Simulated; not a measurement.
# ZnB6: one candidate of a structure search, part 2 of 2

Where does this trial cell of ZnB6 go when cell and atoms are let free?

DFT PBE, scalar-relativistic, plane waves, PAW. The steps go on from the part before.

### 4 Full relaxation

The end of the coarse run is made exact in the group found at a tolerance of 0.06 Å and reduced to its primitive cell.

input.yaml

```yaml
crystal:
  lattice:
    - [4.1306610108, 0.0, 0.0]
    - [0.0, 4.1306610108, 0.0]
    - [0.0, 0.0, 4.1306610108]
  atoms:
    - { symbol: Zn, position: [0.0, 0.0, 0.0] }
    - { symbol: B, position: [0.1988703197, 0.5, 0.5] }
    - { symbol: B, position: [0.5, 0.8011296803, 0.5] }
    - { symbol: B, position: [0.5, 0.1988703197, 0.5] }
    - { symbol: B, position: [0.8011296803, 0.5, 0.5] }
    - { symbol: B, position: [0.5, 0.5, 0.1988703197] }
    - { symbol: B, position: [0.5, 0.5, 0.8011296803] }
basis:
  ecutwfc: 420
kpoints:
  mp_grid: { grid: [10, 10, 10] }
hamiltonian:
  xc: pbe
scf:
  occupations: { method: gaussian, width: 0.1 }
output:
  forces: true
  stress: true
  eigenvalues: true
  write_density: true
  write_potential: true
  elf: true
  volumetric_format: npy
relax:
  adjacent_minimum: "off"
  f_tol: 0.01
  max_steps: 80
  cell: { stress_tol: 0.05 }
```

On the command line:

```sh
> dft run input.yaml --threads 1 --pin off --max-ram 2048MiB --backend cpu --events-out ev --progress --plain --runs-dir out
```

The program printed, shortened:

```text
Warning: RAYON_NUM_THREADS=1 ignored (pool sized by the plan → 1); use --threads N
[...]
Pseudopotentials: kind: paw
Pseudopotential: Zn, paw, valence charge 12, recommended cutoff 420 eV (normal), Zn.paw
Pseudopotential: B, paw, valence charge 3, recommended cutoff 420 eV (normal), B.paw
Functional definition: PBE
[...]
Crystal: 7 atoms, lattice volume = 70.479 Å³
Basis set: ecut = 420 eV, 1357 PW (Γ), exchange–correlation on 60×60×60 points (8 copies of the dense FFT grid, shifted against one another)
Bands: 22, of which v1, the nominal top of the filled ones, is band 15 counted from 1 (14 counted from 0)
Symmetry: 48 space group operations
Space group: Pm-3m (ITA 221), of the structure as read, at distance tolerance 4.1e-5 Å
k-points: 56 of 1000
[...]
SCF iter   1: F=—  HF=-4252.076973 eV  |F-HF|=—  |Δ(HF+E_count)|=         —  Δρ=8.71e-3  dr2=1.50e-1  ethr=1.77e-3  ⟨swp⟩=6.0  Hψ=6324  notcnv=0  defer=15
[...]
  P = ⅓ Tr σ = 0.0030 GPa (0.030 kbar)
--- Band table (eV; the first three rows and the last of 56) ---
[... band rows left out ...]
[...]
--- Relaxed structure (3 steps of the walk, 3 accepted, 1 SCFs on fresh bases) ---
  F+E_penalty+E_count = -4252.03797612 eV   max|allowed force component| = 1.479e-4 eV/Å   (the final SCF, on the basis selected at the relaxed cell)
  cell:  # Å, volume = 70.5704 Å³
    - [4.132449073687112, -4.012354050806743e-36, 7.222237291452134e-35]
    - [8.425943506694157e-35, 4.132449073687112, 2.0061770254033706e-36]
    - [6.419766481290786e-35, 2.0061770254033706e-36, 4.132449073687112]
  atoms:
    - { symbol: Zn, position: [-7.499333604758282e-21, -5.624500203568725e-21, -1.8748334011895638e-21] }
    - { symbol: B, position: [0.19896942462322992, 0.5, 0.5] }
    - { symbol: B, position: [0.5, 0.8010305753767699, 0.5] }
    - { symbol: B, position: [0.5, 0.19896942462322992, 0.5] }
    - { symbol: B, position: [0.8010305753767699, 0.5, 0.5] }
    - { symbol: B, position: [0.5, 0.5, 0.19896942462322992] }
    - { symbol: B, position: [0.5, 0.5, 0.8010305753767699] }
```

Wall time 21 s (1 thread of Arm Neoverse V1, shared host); peak memory 0.38 GiB.

Step by step:

| step | energy from step 1 (eV/cell) | largest force component (eV/Å) | pressure (GPa) | volume (Å³) |
| --- | --- | --- | --- | --- |
| 1 | 0.0000 | 0.0239 | 0.17 | 70.48 |
| 2 | 0.0000 | 0.0075 | 0.06 | 70.54 |
| 3 | 0.0001 | 0.0002 | 0.00 | 70.57 |
| 4 | 0.0000 | 0.0001 | 0.00 | 70.57 |

Step 1 is the start. Step 4 repeats the geometry before it on a plane-wave basis chosen anew for that cell, so its energy need not be comparable with the rows above.

|  | before | after | change |
| --- | --- | --- | --- |
| a (Å) | 4.131 | 4.132 | 0.0 % |
| b (Å) | 4.131 | 4.132 | 0.0 % |
| c (Å) | 4.131 | 4.132 | 0.0 % |
| volume (Å³/atom) | 10.07 | 10.08 | +0.1 % |
| shortest distance (Å) | 1.643 | 1.644 | +0.1 % |
| space group (0.01 Å) | Pm-3m | Pm-3m | same |

The run keeps the 48 symmetry operations of the start, so it could not have lowered the symmetry.

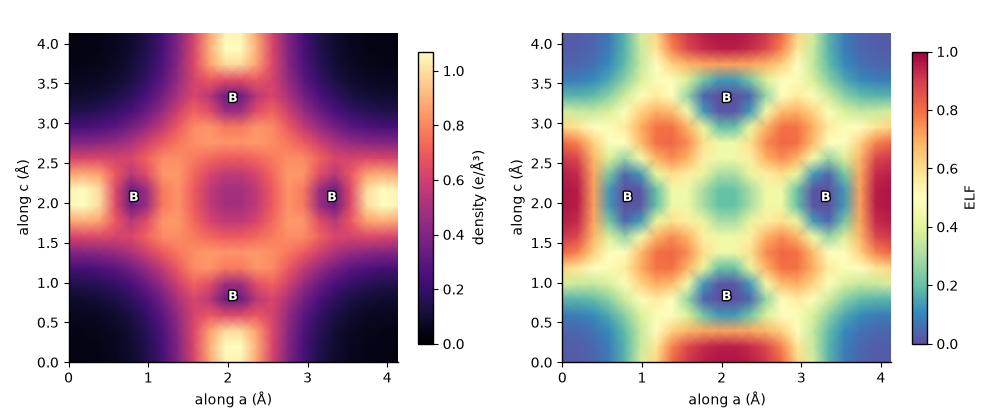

Density (left) and ELF (right) in a lattice plane of the grid's cell (edges 4.13 and 4.13 Å, at 0.500 of the third edge), which holds B. Only atoms in the plane are labelled. Both are smooth fields of the valence electrons: close to the nuclei they are not physical.

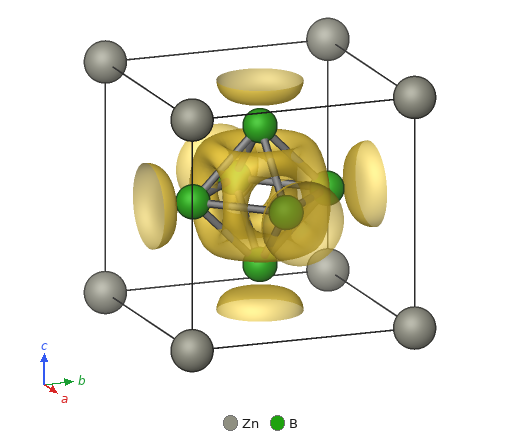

Surface of ELF = 0.76, drawn in one cell.

Outside the cores ELF peaks at 0.96 on the B–B line, 0.8 Å from B; 0.82 between the atoms, 1.0 Å from B.

### 5 Results

The summary covers parts 1 to 2. Changes of volume or cell count from the first structure of part 1.

| quantity | value |
| --- | --- |
| symmetry at the end (tolerance 0.05 Å) | space group Pm-3m (No. 221) |
| conventional cell | a = 4.132 Å, b = 4.132 Å, c = 4.132 Å, α = 90.00°, β = 90.00°, γ = 90.00° |
| volume | 10.08 Å³/atom |
| energy over the elements | +0.35 eV/atom |
| gap on the mesh | none (metal) |

What this shows: The space group Pm-3m (No. 221) is kept, and the volume per atom grows by 22.5 % from the first guess. With a positive formation energy it can't be a ground state. No finished test with a distortion of lower symmetry is shown, so the end may be a saddle point.
